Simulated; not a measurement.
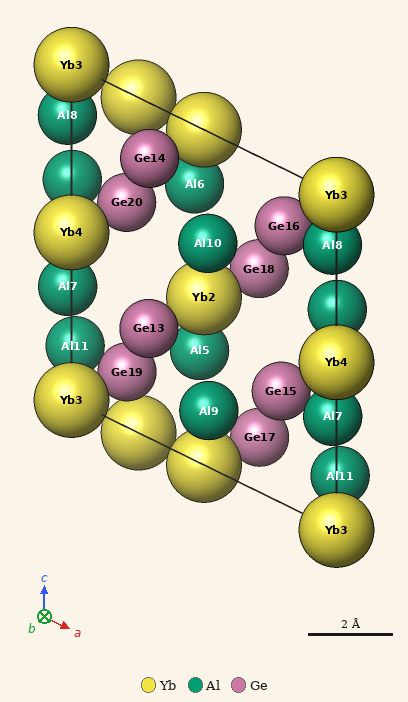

**Figure 1.** The structure (spheres-only view of the cell of the calculation, along the b axis; atoms are numbered from 1 in the order of the input). An atom can appear more than once, as a periodic image.

# Single-point calculation of Yb$_{5}$Al$_{8}$Ge$_{8}$ (part 1 of 2)

System: Yb$_{5}$Al$_{8}$Ge$_{8}$ (defect cell, 21 atoms in the cell).
Method: DFT PBEsol, scalar-relativistic, plane waves, PAW, spin-polarised.

The structure derives from an entry of the Crystallography Open Database. It belongs to a series of runs on one base structure; here: search for the state of the open shells. Figures and captions count atoms from 1; the log counts them from 0 in places.

**Input**
```yaml
crystal:
  lattice:
    - [4.17696025, 2.9e-09, 6.7169528416]
    - [4.17696025, 2.9e-09, -6.7169528416]
    - [-4.176960255, 7.2347073714, 0.0]
  atoms:
    - { symbol: Yb, position: [0.5, 0.5, 0.0] }
    - { symbol: Yb, position: [0.5, 0.5, 0.5] }
    - { symbol: Yb, position: [0.0, 0.0, 0.0] }
    - { symbol: Yb, position: [0.0, 0.0, 0.5] }
    - { symbol: Al, position: [0.4833527742, 0.850374457, 0.3350441805] }
    - { symbol: Al, position: [0.4643894831, 0.8327256772, 0.8248539945] }
    - { symbol: Al, position: [0.98563935, 0.3476939833, 0.3333333333] }
    - { symbol: Al, position: [0.9845640593, 0.3508372195, 0.8436078995] }
    - { symbol: Al, position: [0.5183143906, 0.1628816738, 0.1693378438] }
    - { symbol: Al, position: [0.51436065, 0.1523060167, 0.6666666667] }
    - { symbol: Al, position: [0.0137693942, 0.646536702, 0.1670733531] }
    - { symbol: Al, position: [0.0029672493, 0.651707842, 0.6589466146] }
    - { symbol: Ge, position: [0.2920496749, 0.0403464384, 0.3265483517] }
    - { symbol: Ge, position: [0.294790942, 0.043412973, 0.8350212372] }
    - { symbol: Ge, position: [0.7914151422, 0.5419181911, 0.3333333333] }
    - { symbol: Ge, position: [0.8023804103, 0.5460164925, 0.8306813435] }
    - { symbol: Ge, position: [0.7099140605, 0.9474423419, 0.1641263249] }
    - { symbol: Ge, position: [0.7085848578, 0.9580818089, 0.6666666667] }
    - { symbol: Ge, position: [0.2095940664, 0.4470142698, 0.1652014082] }
    - { symbol: Ge, position: [0.208388444, 0.4614887214, 0.6701964346] }
    - { symbol: Yb, position: [0.2531963478, 0.7512119705, 0.0008415992], spin: 1.0 }
basis:
  ecutwfc: 420
  xc_grid: 2
kpoints:
  mp_grid: { grid: [1, 1, 1], shift: [0.0, 0.0, 0.0] }
hamiltonian:
  xc: pbesol
scf:
  occupations: { method: gaussian, width: 0.05 }
output:
  forces: true
  stress: false
  eigenvalues: true
  populations: true
magnetization:
  spin_polarized: true
```

Run as:
```bash
dft run input.yaml --threads 8 --pin off --max-ram 14336MiB --backend cpu --events-out ev --progress --plain --runs-dir out
```

**The program's output**
```
Warning: where an SCF of this run starts from atoms to list the orders of its open shells, Yb (site 20, from 0) starts with 0.44 μB on its 4f shell and 0.44 μB on its 5d shell, in the place of the 1.00 μB that the deck gives it: its open shells can hold no more by Hund's first rule. To start from spheres of the given moment, type scf.initial_density.shell_occupations: []
Yb: projections on atomic orbitals take those of the free atom [Kr 4d10] 4f14 5s2 5p6 5d0 6s2, of charge +0.00 (hamiltonian.pseudopotentials.projection_atoms); the dataset's partial waves leave at most 1.5e-4 of an orbital's norm unspanned inside its sphere
Engine: dft, aarch64-unknown-linux-gnu
Pseudopotentials: kind: paw
Pseudopotential: Yb, paw, valence charge 24, recommended cutoff 420 eV (normal), Yb.paw
Pseudopotential: Al, paw, valence charge 3, recommended cutoff 420 eV (normal), Al.paw
Pseudopotential: Ge, paw, valence charge 14, recommended cutoff 420 eV (normal), Ge.paw
Functional definition: PBEsol
  exchange = pbesol_x
  correlation = pbesol_c
Crystal: 21 atoms, lattice volume = 405.960 Å³
Basis set: ecut = 420 eV, 7927 PW (Γ), exchange–correlation on 108×108×120 points (8 copies of the dense FFT grid, shifted against one another)
Bands: 155, of which v1, the nominal top of the filled ones, is band 128 counted from 1 (127 counted from 0)
Symmetry: 1 space group operations
Space group: P1 (ITA 1), of the structure as read, at distance tolerance 7.4e-5 Å
Magnetic group: BNS 1.1 (UNI 1), of the structure as read, at distance tolerance 7.4e-5 Å
k-points: 1
Non-local potential: Yb, projectors of the file, l = 0: 3, l = 1: 2, l = 2: 2, l = 3: 3
Non-local potential: Al, projectors of the file, l = 0: 2, l = 1: 2, l = 2: 1
Non-local potential: Ge, projectors of the file, l = 0: 2, l = 1: 2, l = 2: 3, l = 3: 1
PAW form: soft (Blöchl's): semilocal exchange-correlation on the pseudo side does not see the compensation charge
PAW frozen core: Yb, regenerated for the run's functional, and the local potential with it (the file was generated under x = pbe(κ = 0.804, μ = 0.2195149727645171), c = pbe(β = 0.06672455060314922))
PAW frozen core: Al, regenerated for the run's functional, and the local potential with it (the file was generated under x = pbe(κ = 0.804, μ = 0.2195149727645171), c = pbe(β = 0.06672455060314922))
PAW frozen core: Ge, regenerated for the run's functional, and the local potential with it (the file was generated under x = pbe(κ = 0.804, μ = 0.2195149727645171), c = pbe(β = 0.06672455060314922))
PAW one-centre angular grid: Yb, 590 points (default); XC on 64 Gauss nodes
PAW one-centre angular grid: Al, 110 points (default); XC on 64 Gauss nodes
PAW one-centre angular grid: Ge, 590 points (default); XC on 64 Gauss nodes
Initial density: superposition of atomic densities (chi_scale 0.1, normalization cell)
Starting moments: Σ|m| = 1 μB on 1 of 21 sites
Initial wavefunctions: pseudopotential atomic-orbital guess
Functional: x = pbesol(κ = 0.804, μ = 0.12345679012345678), c = pbesol(β = 0.046)
SCF iter   1: F=—  HF=-106609.160918 eV  |F-HF|=—  |Δ(HF+E_count)|=         —  Δρ=2.62e-2 (↑2.62e-2 ↓2.43e-2)  dr2=2.64e1  dr2_m=3.69e-1  M=0.759 μB ∫|m|=0.768 μB  β_m=0.30  ethr=3.10e-3  ⟨swp⟩=7.0  Hψ=1256  notcnv=0  defer=2
Mixer restart at iter 1: flushing history
preconditioner: auto → Kerker (q_TF=auto, 2.526 Å⁻¹)  [metal: Δε(μ)=0.013 eV  Ē_g=14.526 eV  σ=0.050 eV  W_gap=0.14  n_scr=110 (ndim 8)  ℏωp=28.9 eV  f_vac=0.000  D(μ)=53.74/eV (n_scr^D=806)]
spin=Collinear: Kerker preconditioning applied to the charge; magnetization (m = ρ↑ − ρ↓) channel mixes plain (no charge-response kernel on spin).
SCF iter   2: F=—  HF=-106607.062785 eV  |F-HF|=—  |Δ(HF+E_count)|=    2.10e0  Δρ=1.71e-2 (↑1.71e-2 ↓1.69e-2)  dr2=1.44e1  dr2_m=2.02e-1  M=0.568 μB ∫|m|=0.579 μB  β_m=0.50  ethr=3.10e-3  ⟨swp⟩=3.0  Hψ=466  notcnv=0  defer=38
SCF iter   3: F=—  HF=-106605.804518 eV  |F-HF|=—  |Δ(HF+E_count)|=    1.26e0  Δρ=1.47e-2 (↑1.47e-2 ↓1.26e-2)  dr2=3.89e0  dr2_m=1.64e-2  M=0.700 μB ∫|m|=0.731 μB  β_m=0.40  ethr=3.10e-3  ⟨swp⟩=4.0  Hψ=466  notcnv=0  defer=38
SCF iter   4: F=—  HF=-106604.500740 eV  |F-HF|=—  |Δ(HF+E_count)|=    1.30e0  Δρ=3.97e-3 (↑3.97e-3 ↓3.89e-3)  dr2=4.32e-1  dr2_m=9.13e-3  M=0.931 μB ∫|m|=0.935 μB  β_m=0.55  ethr=1.52e-3  ⟨swp⟩=3.5  Hψ=646  notcnv=0  defer=38
SCF iter   5: F=—  HF=-106604.502059 eV  |F-HF|=—  |Δ(HF+E_count)|=   1.32e-3  Δρ=3.34e-3 (↑2.70e-3 ↓3.34e-3)  dr2=1.51e-1  dr2_m=1.37e-2  M=1.520 μB ∫|m|=1.524 μB  β_m=0.77  ethr=1.69e-4  ⟨swp⟩=3.0  Hψ=625  notcnv=0  defer=38
SCF iter   6: F=—  HF=-106604.614272 eV  |F-HF|=—  |Δ(HF+E_count)|=   1.12e-1  Δρ=2.53e-3 (↑2.53e-3 ↓1.69e-3)  dr2=5.78e-2  dr2_m=5.15e-3  M=1.995 μB ∫|m|=2.023 μB  β_m=0.68  ethr=5.89e-5  ⟨swp⟩=3.0  Hψ=675  notcnv=0  defer=38
SCF iter   7: F=—  HF=-106604.593329 eV  |F-HF|=—  |Δ(HF+E_count)|=   2.09e-2  Δρ=2.77e-3 (↑1.58e-3 ↓2.77e-3)  dr2=7.40e-2  dr2_m=2.94e-3  M=2.000 μB ∫|m|=2.066 μB  β_m=0.57  ethr=2.26e-5  ⟨swp⟩=3.0  Hψ=892  notcnv=0  defer=38
SCF iter   8: F=—  HF=-106604.595138 eV  |F-HF|=—  |Δ(HF+E_count)|=   1.81e-3  Δρ=1.65e-3 (↑7.98e-4 ↓1.65e-3)  dr2=2.51e-2  dr2_m=1.39e-3  M=2.000 μB ∫|m|=2.082 μB  β_m=0.78  ethr=2.26e-5  ⟨swp⟩=2.0  Hψ=572  notcnv=0  defer=38
SCF iter   9: F=—  HF=-106604.596550 eV  |F-HF|=—  |Δ(HF+E_count)|=   1.41e-3  Δρ=5.70e-4 (↑2.68e-4 ↓5.70e-4)  dr2=3.41e-3  dr2_m=1.74e-4  M=2.000 μB ∫|m|=2.092 μB  β_m=0.77  ethr=9.82e-6  ⟨swp⟩=2.0  Hψ=628  notcnv=0  defer=38
SCF iter  10: F=—  HF=-106604.596451 eV  |F-HF|=—  |Δ(HF+E_count)|=   9.88e-5  Δρ=2.78e-4 (↑2.20e-4 ↓2.78e-4)  dr2=1.02e-3  dr2_m=7.76e-5  M=2.000 μB ∫|m|=2.099 μB  β_m=0.71  ethr=1.33e-6  ⟨swp⟩=3.0  Hψ=672  notcnv=0  defer=38
SCF iter  11: F=—  HF=-106604.596465 eV  |F-HF|=—  |Δ(HF+E_count)|=   1.42e-5  Δρ=1.78e-4 (↑1.58e-4 ↓1.78e-4)  dr2=4.75e-4  dr2_m=2.20e-5  M=2.000 μB ∫|m|=2.105 μB  β_m=0.58  ethr=3.98e-7  ⟨swp⟩=3.0  Hψ=666  notcnv=0  defer=38
SCF iter  12: F=—  HF=-106604.596305 eV  |F-HF|=—  |Δ(HF+E_count)|=   1.60e-4  Δρ=8.53e-5 (↑7.72e-5 ↓8.53e-5)  dr2=1.28e-4  dr2_m=9.31e-6  M=2.000 μB ∫|m|=2.108 μB  β_m=0.66  ethr=1.85e-7  ⟨swp⟩=3.0  Hψ=697  notcnv=0  defer=38
SCF iter  13: F=—  HF=-106604.596310 eV  |F-HF|=—  |Δ(HF+E_count)|=   5.15e-6  Δρ=6.97e-5 (↑4.06e-5 ↓6.97e-5)  dr2=6.63e-5  dr2_m=2.69e-6  M=2.000 μB ∫|m|=2.109 μB  β_m=0.60  ethr=5.00e-8  ⟨swp⟩=2.0  Hψ=493  notcnv=0  defer=38
SCF iter  14: F=—  HF=-106604.596320 eV  |F-HF|=—  |Δ(HF+E_count)|=   9.77e-6  Δρ=2.99e-5 (↑2.82e-5 ↓2.99e-5)  dr2=1.94e-5  dr2_m=6.13e-7  M=2.000 μB ∫|m|=2.110 μB  β_m=0.55  ethr=2.59e-8  ⟨swp⟩=2.5  Hψ=568  notcnv=0  defer=38
SCF iter  15: F=—  HF=-106604.596316 eV  |F-HF|=—  |Δ(HF+E_count)|=   3.51e-6  Δρ=1.10e-5 (↑9.88e-6 ↓1.10e-5)  dr2=3.99e-6  dr2_m=7.61e-8  M=2.000 μB ∫|m|=2.109 μB  β_m=0.70  ethr=7.57e-9  ⟨swp⟩=2.0  Hψ=496  notcnv=0  defer=38
SCF iter  16: F=—  HF=-106604.596316 eV  |F-HF|=—  |Δ(HF+E_count)|=   1.82e-7  Δρ=7.01e-6 (↑6.96e-6 ↓7.01e-6)  dr2=1.07e-6  dr2_m=5.46e-9  M=2.000 μB ∫|m|=2.109 μB  β_m=0.60  ethr=1.56e-9  ⟨swp⟩=2.0  Hψ=567  notcnv=0  defer=38
SCF iter  17: F=—  HF=-106604.596316 eV  |F-HF|=—  |Δ(HF+E_count)|=   2.48e-7  Δρ=4.72e-6 (↑4.72e-6 ↓4.57e-6)  dr2=5.04e-7  dr2_m=5.61e-9  M=2.000 μB ∫|m|=2.109 μB  β_m=0.52  ethr=4.20e-10  ⟨swp⟩=3.0  Hψ=813  notcnv=0  defer=38
SCF iter  18: F=—  HF=-106604.596316 eV  |F-HF|=—  |Δ(HF+E_count)|=   1.33e-7  Δρ=2.50e-6 (↑2.50e-6 ↓2.50e-6)  dr2=1.62e-7  dr2_m=3.81e-9  M=2.000 μB ∫|m|=2.109 μB  β_m=0.51  ethr=1.97e-10  ⟨swp⟩=2.0  Hψ=565  notcnv=0  defer=38
SCF iter  19: F=—  HF=-106604.596316 eV  |F-HF|=—  |Δ(HF+E_count)|=   7.39e-9  Δρ=1.56e-6 (↑1.55e-6 ↓1.56e-6)  dr2=5.72e-8  dr2_m=1.63e-9  M=2.000 μB ∫|m|=2.109 μB  β_m=0.50  ethr=6.32e-11  ⟨swp⟩=2.0  Hψ=559  notcnv=0  defer=38
iter 20 did not close the SCF: its close was put off for a magnetic moment that had not settled (scf_convergence_deferred on its scf_iter line)
SCF iter  20: F=-106604.596316 eV  HF=-106604.596316 eV  |F-HF|=8.58e-8  |Δ(HF+E_count)|=   8.25e-9  Δρ=2.18e-6 (↑1.81e-6 ↓2.18e-6)  dr2=7.32e-8  dr2_m=1.60e-9  M=2.000 μB ∫|m|=2.109 μB  β_m=0.56  ethr=2.23e-11  ⟨swp⟩=13.5  Hψ=2386  notcnv=0
SCF iter  21: F=—  HF=-106604.596316 eV  |F-HF|=—  |Δ(HF+E_count)|=   4.73e-9  Δρ=2.81e-6 (↑2.20e-6 ↓2.81e-6)  dr2=1.21e-7  dr2_m=1.79e-9  M=2.000 μB ∫|m|=2.109 μB  β_m=0.60  ethr=2.23e-11  ⟨swp⟩=2.0  Hψ=563  notcnv=0
iter 22 did not close the SCF: its close was put off for a magnetic moment that had not settled (scf_convergence_deferred on its scf_iter line)
SCF iter  22: F=-106604.596316 eV  HF=-106604.596316 eV  |F-HF|=6.84e-8  |Δ(HF+E_count)|=   2.11e-9  Δρ=1.74e-6 (↑1.43e-6 ↓1.74e-6)  dr2=4.92e-8  dr2_m=6.03e-10  M=2.000 μB ∫|m|=2.109 μB  β_m=0.57  ethr=2.23e-11  ⟨swp⟩=3.0  Hψ=1106  notcnv=0
SCF iter  23: F=-106604.596316 eV  HF=-106604.596316 eV  |F-HF|=4.42e-8  |Δ(HF+E_count)|=  5.97e-10  Δρ=1.45e-6 (↑1.32e-6 ↓1.45e-6)  dr2=3.26e-8  dr2_m=2.07e-10  M=2.000 μB ∫|m|=2.109 μB  ethr=1.92e-11  ⟨swp⟩=3.0  Hψ=1140  notcnv=0
SCF 1 converged in 23 iterations: F = -106604.596316 eV  dr2 = 3.26e-8
  greatest PAW one-centre occupation: 0.998 electrons in one spin orbital (limit 2), on the Ge atom at site 18 (counted from 0), in its partial waves of l = 2
```

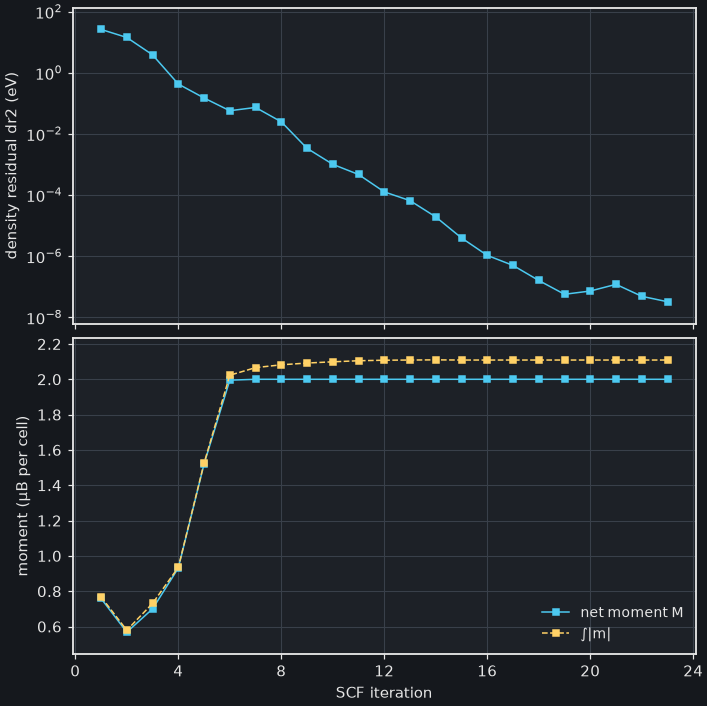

**Figure 2.** Convergence of the self-consistent field: density residual dr2 and magnetic moment against the SCF iteration. The residual falls almost steadily, with no more than small rises. The net moment goes from 0.8 to 2.0 μB per cell.

```
SCF converged after 23 iterations
Magnetization: 1.9998 μB (128.9999 up, 127.0001 down)
Absolute magnetization: 2.1498 μB (∫|ρ↑−ρ↓|, with the PAW one-centre terms)
Spin contamination: 0.0116 ħ² per cell (⟨S²⟩ above its minimum at these occupations)
Per-site moments (μB) at R_I (Å): [(0.056392822349725466, 1.1812115582649447), (0.05641081057766919, 1.1963489743084421), (0.04828194396946837, 1.180123160851828), (0.05049526695252851, 1.1991594457031303), (0.03006558272051442, 1.0418639434856107), (0.026171348606487344, 0.9889293673692483), (0.027503766645291527, 1.043025663672385), (0.0386504624637932, 1.0239909856109628), (0.04720278062530259, 1.016402311975729), (0.04060801365173313, 1.0388589956004561), (0.05227878301151197, 1.0367393263107925), (0.02950433826779295, 1.0050575835099176), (0.015024096577389985, 1.0309458697476959), (0.019526144964874658, 1.0386356855387302), (0.014568026040611273, 1.0118397325145199), (0.01566692424849207, 1.0050575835099176), (0.015274008403094463, 1.0559288367114632), (0.010825413630413921, 1.0418639434856107), (0.009426493284603054, 1.0239909856109628), (0.009145420304771883, 0.9889293673692483), (0.14787603906059224, 1.0281495581912377)]
Free energy (F): -106604.596316 eV
Harris-Foulkes:  -106604.596316 eV  (|F-HF|=4.42e-8)
Internal energy: -106604.573137 eV  (E = F + TS)
E sigma→0 (E₀):  -106604.584726 eV
Entropy (-TS):   -0.023179 eV (-1.104 meV/atom)
Fermi energy:    11.407742 eV
```

The PBEsol single point behind this (21 atoms in its input) took 6.9 s of wall time on 8 threads of Arm Neoverse V2, with a peak memory of 0.79 GiB. The host was shared, and the program was a development build.
